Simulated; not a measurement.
# Monolayer ZrBr: surface electronic structure, part 3 of 3

Wanted: the bands by layer, the work function or ionisation potential, and valence spectra of monolayer ZrBr.

DFT, PBEsol, plane-wave PAW, default files, scalar-relativistic (the session's first sound run).

So far, work function, upper face (eV): step 3 (relaxing the atoms, PBEsol) 3.56; step 4 (bands by layer, PBEsol) 3.56; step 5 (with spin–orbit coupling, PBEsol spin-orbit) 3.55.

## Step 6: Before relaxation

This step: DFT, PBEsol, plane-wave PAW, default files, scalar-relativistic.

The unrelaxed cell shows how much of the result comes from relaxation.

Input file input.yaml:

```yaml
crystal:
  lattice:
    - [3.531209002, 0.0, 0.0]
    - [1.753472493, 3.065089106, 0.0]
    - [0.0, 0.0, 21.1012299776]
  atoms:
    - { symbol: Br, position: [0.780086543, 0.780086543, 0.644570482] }
    - { symbol: Zr, position: [0.44598728, 0.44598728, 0.555279488] }
    - { symbol: Zr, position: [0.111575186, 0.111575186, 0.444720512] }
    - { symbol: Br, position: [0.777475923, 0.777475923, 0.355429518] }
kpoints:
  mp_grid: { grid: [12, 12, 1] }
scf:
  occupations: { method: fermi_dirac, width: 0.05 }
  n_extra_bands: 8
hamiltonian:
  xc: pbesol
  pseudopotentials: { kind: paw }
output:
  forces: true
  write_potential: true
  volumetric_format: []
  efg: { contact_densities: true }
  dos:
    projected: true
    de: 0.05
    e_range: [-30, 12]
    method: { smearing: { sigma: 0.15, scheme: gaussian } }
  eigenstates:
    kpoints:
      - [0.5, 0.0, 0.0]
      - [0.45833333, 0.0, 0.0]
      - [0.41666667, 0.0, 0.0]
      - [0.375, 0.0, 0.0]
      - [0.33333333, 0.0, 0.0]
      - [0.29166667, 0.0, 0.0]
      # [... 38 more points ...]
      - [0.04545455, -0.04545455, 0.0]
      - [0.02272727, -0.02272727, 0.0]
    e_range: [-8.0, 4.0]
    unfold:
      supercell_matrix: [[1, 0, 0], [0, 1, 0], [0, 0, 1]]
      layers:
        axis: 3
        edges: [0.165867, 0.427715, 0.572285, 0.572759, 0.834133]
```

Launch:

```console
$ dft run input.yaml --threads 2 --pin off --max-ram 4096MiB --backend cpu --events-out ev --progress --plain --runs-dir out
```

Numbers of over 12 decimals in the logs are rounded to 6 here.

The log of the run:

```text
[...]
Crystal: 4 atoms, lattice volume = 228.389 Å³
Basis set: ecut = 420 eV, 4433 PW (Γ), exchange–correlation on 48×48×288 points (8 copies of the dense FFT grid, shifted against one another)
Bands: 27, of which v1, the nominal top of the filled ones, is band 19 counted from 1 (18 counted from 0)
Symmetry: 4 space group operations
[...]
k-points: 43 of 144
[...]
SCF iter   1: F=—  HF=-13734.350420 eV  |F-HF|=—  |Δ(HF+E_count)|=         —  Δρ=2.52e-3  dr2=2.04e-2  ethr=1.77e-3  ⟨swp⟩=7.6  Hψ=6501  notcnv=0  defer=5
[...]
SCF iter   7: F=-13734.355033 eV  HF=-13734.355033 eV  |F-HF|=2.62e-8  |Δ(HF+E_count)|=   3.78e-8  Δρ=4.11e-6  dr2=3.44e-8  ethr=2.63e-10  ⟨swp⟩=17.1  Hψ=10271  notcnv=0
SCF 1 converged in 7 iterations: F = -13734.355033 eV  dr2 = 3.44e-8
[...]
WARN: The input density's exchange-correlation potential varies sharply where the density is thin. Do not read a vacuum level from v_tot or v_xc, or from such a field of the output density. On a cell that repeats whose density bears no net charge and no dipole along the vacuum's axis use v_es (v_loc + v_h of the components); under efield.dipole_correction with no amplitude use v_es + v_field, which holds any external [...]
SCF converged after 7 iterations
Free energy (F): -13734.355033 eV
[...]
Internal energy: -13734.348761 eV  (E = F + TS)
E sigma→0 (E₀):  -13734.351897 eV
Entropy (-TS):   -0.006272 eV (-1.568 meV/atom)
Fermi energy:    2.449159 eV
[...]
--- Forces (eV/Å), atoms counted from 1 ---
  atom   1  Br    -0.00295008    -0.00171103    -0.27524302
  atom   2  Zr    -0.00094364    -0.00054731     0.12249587
  atom   3  Zr     0.00094364     0.00054731    -0.12249587
  atom   4  Br     0.00295008     0.00171103     0.27524302
  max |Σ_I F_I| component: 0.00e0 eV/Å
[...]
atom   1  Br V_zz =    +3.624584   η = 0.0925   by run symmetry: allowed
            electrostatic potential = -4901.395929 V   contact ρ = 292714.275791 e/Å³
  atom   2  Zr V_zz =    -1.295224   η = 0.0829   by run symmetry: allowed
            electrostatic potential = -5914.972290 V   contact ρ = 489716.824894 e/Å³
  atom   3  Zr V_zz =    -1.295224   η = 0.0829   by run symmetry: allowed
            electrostatic potential = -5914.972290 V   contact ρ = 489716.824894 e/Å³
  atom   4  Br V_zz =    +3.624584   η = 0.0925   by run symmetry: allowed
            electrostatic potential = -4901.395929 V   contact ρ = 292714.275791 e/Å³
--- Band table (eV; the first three rows and the last of 43) ---
  k-point 0: bands = [... 15 lower, -1.0739, 0.0434, 0.6611, 2.5395, 2.5914, 3.1209, 3.1339, 3.1617, ... 4 higher]
  k-point 1: bands = [... 15 lower, -1.1294, 0.1509, 0.6945, 2.3439, 2.5946, 3.1116, 3.2185, 3.2548, ... 4 higher]
  k-point 2: bands = [... 15 lower, -1.2674, 0.2750, 0.7557, 1.9480, 2.7015, 3.0676, 3.3357, 3.5136, ... 4 higher]
  k-point 42: bands = [... 15 lower, -1.8399, 0.2512, 1.2395, 1.2546, 2.5340, 3.1938, 5.4689, 5.5078, ... 4 higher]
```

Run time: 17 s. Hardware: 2 threads of Arm Neoverse V2, shared host; peak memory 0.62 GiB; 33 s of CPU time.

Numbers from this step:

- free energy: -13734.3550 eV
- energy at zero smearing: -13734.3519 eV
- smearing term TS: 0.006272 eV
- Fermi energy: 2.449 eV
- share of occupied states in no projected shell: 0.0081 of the occupied states in the window
- DOS at the Fermi level: 0.8558 states/eV/cell
- work function, upper face: 3.605 eV
- work function, lower face: 3.605 eV

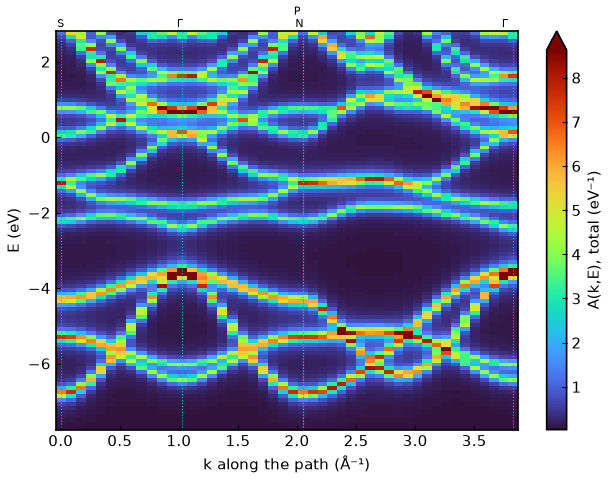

A(k,E), total over k along the path and E. Zero: Fermi level.

Peaks of A(k,E) at the labelled points: for each region the eleven nearest the zero at most, each over 6 % of that point's highest, and the highest may be left out; weight and spread sum the levels within three half widths or 0.3 eV, so near peaks share levels. Peaks of the spectral function, the first 40 of 84 rows:

| point | weight on | E (eV) | A (1/eV) | weight near the peak | rms spread of levels (eV) |
| --- | --- | --- | --- | --- | --- |
| S | total | -6.8 | 7.987 | 2 | 0.001 |
| S | total | -5.28 | 7.554 | 2 | 0.019 |
| S | total | -4.3 | 6.115 | 2 | 0.045 |
| S | total | -2.2 | 4.054 | 1 | 0 |
| S | total | -1.22 | 7.954 | 2 | 0.002 |
| S | total | 0.08 | 4.07 | 1 | 0 |
| S | total | 0.78 | 4.05 | 1 | 0 |
| S | top | -6.8 | 3.797 | 0.951 | 0.001 |
| S | top | -5.28 | 3.283 | 0.869 | 0.019 |
| S | top | -4.28 | 2.908 | 0.953 | 0.045 |
| S | top | -2.2 | 0.611 | 0.149 | 0 |
| S | top | -1.22 | 0.953 | 0.238 | 0.002 |
| S | top | 0.08 | 0.902 | 0.223 | 0 |
| S | top | 0.78 | 0.718 | 0.176 | 0 |
| S | middle | -5.28 | 0.973 | 0.258 | 0.019 |
| S | middle | -2.2 | 2.817 | 0.697 | 0 |
| S | middle | -1.22 | 6.021 | 1.517 | 0.002 |
| S | middle | 0.08 | 2.253 | 0.551 | 0 |
| S | middle | 0.78 | 2.596 | 0.643 | 0 |
| Γ | total | -6.44 | 4.114 | 1 | 0 |
| Γ | total | -6.02 | 4.147 | 1 | 0 |
| Γ | total | -3.58 | 11.15 | 4 | 0.055 |
| Γ | total | -2.4 | 4.122 | 1 | 0 |
| Γ | total | -1.78 | 4.07 | 1 | 0 |
| Γ | total | 0.12 | 7.472 | 2 | 0.026 |
| Γ | total | 0.68 | 11.55 | 3 | 0.017 |
| Γ | total | 1.62 | 7.514 | 2 | 0.023 |
| Γ | total | 2.7 | 4.202 | 1 | 0 |
| Γ | top | -6.44 | 1.494 | 0.361 | 0 |
| Γ | top | -6.02 | 1.748 | 0.424 | 0 |
| Γ | top | -3.58 | 5.138 | 1.843 | 0.055 |
| Γ | top | -2.4 | 0.758 | 0.179 | 0 |
| Γ | top | -1.78 | 0.747 | 0.181 | 0 |
| Γ | top | 0.12 | 0.973 | 0.255 | 0.026 |
| Γ | top | 0.68 | 2.176 | 0.564 | 0.017 |
| Γ | top | 1.62 | 1.503 | 0.399 | 0.023 |
| Γ | top | 2.7 | 1.788 | 0.437 | 0 |
| Γ | middle | -6.44 | 1.114 | 0.275 | 0 |
| Γ | middle | -6.02 | 0.639 | 0.149 | 0 |
| Γ | middle | -3.62 | 0.926 | 0.309 | 0.054 |

The planar mean, electrostatic potential oscillates, so the rows of the table below give means over windows of 2 Å about each position, cut where the curve ends. Its maxima inside the range that stand out by 2 % of the span (Å: eV): 8.4: -3.82, 10.6: -0.853, 12.7: -3.82. Its minima: 7.5: -12.7, 9.4: -15.0, 11.7: -15.0, 13.6: -12.7.

From the Fermi level. The planar mean, electrostatic potential by z; means over each step:

| z (Å) | planar mean, electrostatic potential (eV) |
| --- | --- |
| 0 | 3.61 |
| 2 | 3.60 |
| 4 | 3.60 |
| 6 | 1.93 |
| 8 | -8.63 |
| 10 | -7.53 |
| 12 | -9.45 |
| 14 | -5.70 |
| 16 | 3.51 |
| 18 | 3.60 |
| 20 | 3.61 |

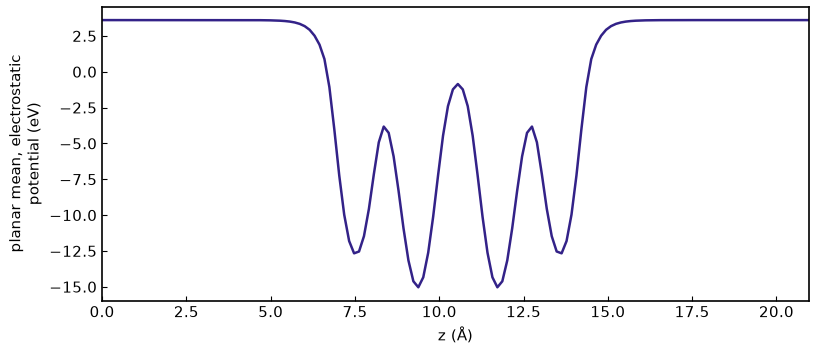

Planar mean, electrostatic potential against z.

Levels are drawn here with a half width of 0.08 eV, so heights of A(k,E) don't compare between steps with other widths.

The two runs compared:

| quantity | this run | base run | difference |
| --- | --- | --- | --- |
| work function, upper face (eV) | 3.605 | 3.5579 | 0.0471 |
| work function, lower face (eV) | 3.605 | 3.5579 | 0.0471 |
| DOS at the Fermi level (states/eV/cell) | 0.8558 | 0.801 | 0.0548 |

One result that differs is the work function, upper face, 3.60 eV against 3.56 eV.

## Step 7: Other settings

This step: DFT, PBEsol, plane-wave PAW, default files, scalar-relativistic; changed: basis.xc_grid = 2, hamiltonian.pseudopotentials = {"kind": "nc", "accuracy": "standard"}, basis.ecutwfc = "250 eV".

Other settings are tried.

Input file input.yaml:

```yaml
crystal:
  lattice:
    - [3.5312090017, 2.0e-10, 0.0]
    - [1.753472493, 3.0650891064, 0.0]
    - [0.0, 0.0, 21.1012299776]
  atoms:
    - { symbol: Br, position: [0.7797404019, 0.7797404019, 0.6415518987] }
    - { symbol: Zr, position: [0.445805338, 0.445805338, 0.5545199399] }
    - { symbol: Zr, position: [0.111757128, 0.111757128, 0.4454800601] }
    - { symbol: Br, position: [0.7778220641, 0.7778220641, 0.3584481013] }
kpoints:
  mp_grid: { grid: [12, 12, 1] }
scf:
  occupations: { method: fermi_dirac, width: 0.05 }
  n_extra_bands: 8
hamiltonian:
  xc: pbesol
  pseudopotentials: { kind: nc, accuracy: standard }
output:
  forces: true
  write_potential: true
  volumetric_format: []
  dos:
    projected: true
    de: 0.05
    e_range: [-30, 12]
    method: { smearing: { sigma: 0.15, scheme: gaussian } }
basis:
  xc_grid: 2
  ecutwfc: "250 eV"
```

The log of the run:

```text
Warning: basis.ecutwfc = 250 eV is below the records' recommended 897.975746 eV, and the density's cutoff is lower with it unless basis.ecutrho_ratio is high enough to keep the records' density cutoff: compare with a run at a higher cutoff
[...]
Crystal: 4 atoms, lattice volume = 228.389 Å³
Basis set: ecut = 250 eV, 2073 PW (Γ), exchange–correlation on 40×40×240 points (8 copies of the dense FFT grid, shifted against one another)
Bands: 27, of which v1, the nominal top of the filled ones, is band 19 counted from 1 (18 counted from 0)
Symmetry: 4 space group operations
[...]
k-points: 43 of 144
[...]
SCF iter   1: F=—  HF=-3591.721433 eV  |F-HF|=—  |Δ(HF+E_count)|=         —  Δρ=4.88e-2  dr2=8.24e0  ethr=3.10e-3  ⟨swp⟩=10.3  Hψ=7211  notcnv=0  defer=2
[...]
SCF iter  12: F=-3590.004470 eV  HF=-3590.004470 eV  |F-HF|=2.90e-9  |Δ(HF+E_count)|=   1.07e-7  Δρ=5.18e-7  dr2=2.15e-9  ethr=3.64e-11  ⟨swp⟩=8.7  Hψ=8207  notcnv=0
SCF 1 converged in 12 iterations: F = -3590.004470 eV  dr2 = 2.15e-9
[...]
SCF converged after 12 iterations
Free energy (F): -3590.004470 eV
[...]
Internal energy: -3589.999196 eV  (E = F + TS)
E sigma→0 (E₀):  -3590.001833 eV
Entropy (-TS):   -0.005273 eV (-1.318 meV/atom)
Fermi energy:    2.542852 eV
[...]
--- Forces (eV/Å), atoms counted from 1 ---
  atom   1  Br     0.00046497     0.00026968     0.20252145
  atom   2  Zr     0.00028990     0.00016814     0.32215797
  atom   3  Zr    -0.00028990    -0.00016814    -0.32215797
  atom   4  Br    -0.00046497    -0.00026968    -0.20252145
  max |Σ_I F_I| component: 5.55e-17 eV/Å
--- Band table (eV; the first three rows and the last of 43) ---
  k-point 0: bands = [... 15 lower, -1.1603, 0.5019, 0.8280, 2.6197, 2.6657, 3.3097, 3.3224, 3.3392, ... 4 higher]
  k-point 1: bands = [... 15 lower, -1.2147, 0.5763, 0.8487, 2.4154, 2.6707, 3.2965, 3.4194, 3.4355, ... 4 higher]
  k-point 2: bands = [... 15 lower, -1.3506, 0.6630, 0.8791, 2.0295, 2.7695, 3.2631, 3.5325, 3.6903, ... 4 higher]
  k-point 42: bands = [... 15 lower, -1.9193, 0.3354, 1.3348, 1.5222, 2.6703, 3.3430, 5.7695, 5.8060, ... 4 higher]
```

Elapsed: 6.2 s, on 2 threads; peak memory 0.34 GiB.

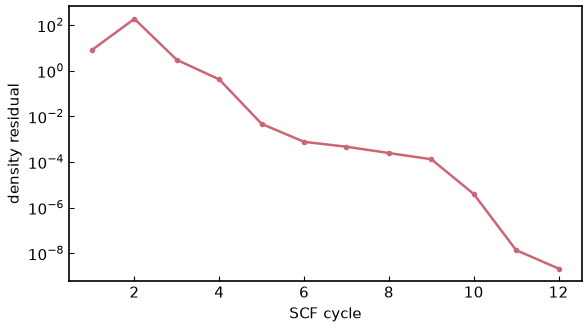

Residual by cycle in this run.

The run finished with changed settings (basis.xc_grid = 2, hamiltonian.pseudopotentials = {"kind": "nc", "accuracy": "standard"} and basis.ecutwfc = "250 eV"); it serves as a test.

Side by side:

| quantity | this run | sound run | difference |
| --- | --- | --- | --- |
| smearing term TS (eV) | 0.0052734 | 0.0057123 | -4.4e-4 |
| Fermi energy (eV) | 2.5429 | 2.4759 | 0.0670 |
| share of occupied states in no projected shell (of the occupied states in the window) | 0.0089 | 0.0082 | 7.0e-4 |
| DOS at the Fermi level (states/eV/cell) | 0.7489 | 0.801 | -0.0521 |
| work function, upper face (eV) | 3.6035 | 3.5579 | 0.0456 |
| work function, lower face (eV) | 3.6035 | 3.5579 | 0.0456 |

One result that differs is the work function, upper face, 3.60 eV against 3.56 eV.

## Step 8: Outcome

| Quantity | Value |
| --- | --- |
| work function | 3.56 eV |
| Zr 4d centre of the filled part above −10 eV, from the plotted curve, layer 3 | -2.37 eV |

The Fermi level of monolayer ZrBr lies 3.56 eV below the vacuum. At 1486.7 eV the valence spectrum has its highest listed peaks within 13 eV at 1.1 eV (Zr 4d), 1.9 eV (Zr 4d), 4.5 eV (Br 4p) and 5.4 eV (Br 4p), and the deeper Zr 4p line at 27.4 eV is higher still (without the spin–orbit splitting that a measurement shows). The shell named is the one with most of the intensity, cross sections included, not always the one with most states there. In the main run, from 1486.7 eV towards hard X-rays the Br 4s share grows by 9 points, as its cross section falls more slowly with photon energy than those of the shells it gains on. With spin-orbit coupling on, the work function stays within 0.02 eV. With the starting positions, the work function moves from 3.56 to 3.60 eV. The structure comes from a computed Materials Project entry, not from a measurement. The in-plane lattice is the parent's, not this functional's own. Small or evenly spaced maxima in the DOS and spectra can be ripples of the k-mesh.

[Logs are printed without paths, hosts, clocks, repeated set-up lines and the standing remarks that a program may print on its own settings, such as how far it seeks lower states.]

[Hosts, paths, dates, database ids (printed as entryN), source tags and the programs' standing remarks are cut or masked in the printed files.]

[Maps of the electrostatic potential energy from the program leave out the sawtooth potential of an applied field or a dipole correction, so their vacuum need not be flat; work functions include it.]
